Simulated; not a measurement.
# EuAs₃: which moments are parallel?

EuAs₃ (space group C2/m, No. 12). Collinear spins, PBEsol+U. Red arrows stand for moments up, blue ones for moments down; the arrows' direction in space is only a way to draw them. Other atoms are drawn small. Thin lines mark a cell that repeats in the calculation.

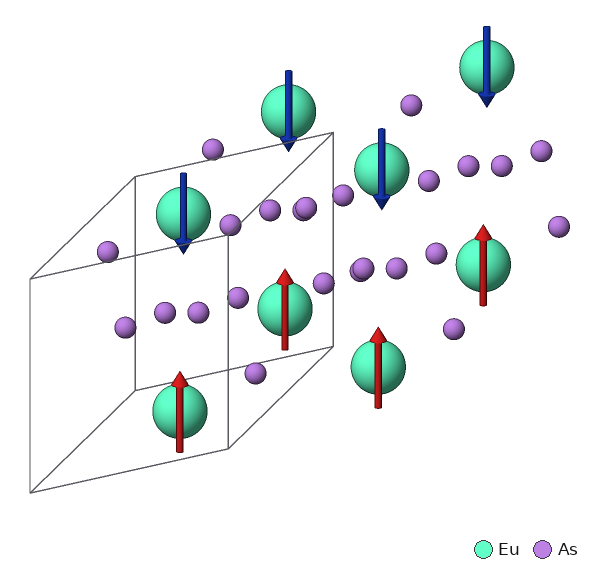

The Eu atoms carry 6.89 μB each, as the program attributes them to the atoms. Counted once each, as many moments point up as down, so the order is antiferromagnetic; the picture shows some atoms more than once. Seen from any one Eu atom, the one Eu at 3.91 Å is antiparallel; the one Eu at 4.23 Å is antiparallel; both Eu at 4.31 Å are antiparallel. One run doesn't tell whether another order has a lower energy.

The run (SCF, PBEsol+U, spin-polarised, EuAs3, 8 atoms, k-mesh 8×8×8, cutoff 420 eV) took 6.3 min on 4 threads of Arm Neoverse V1, shared host.
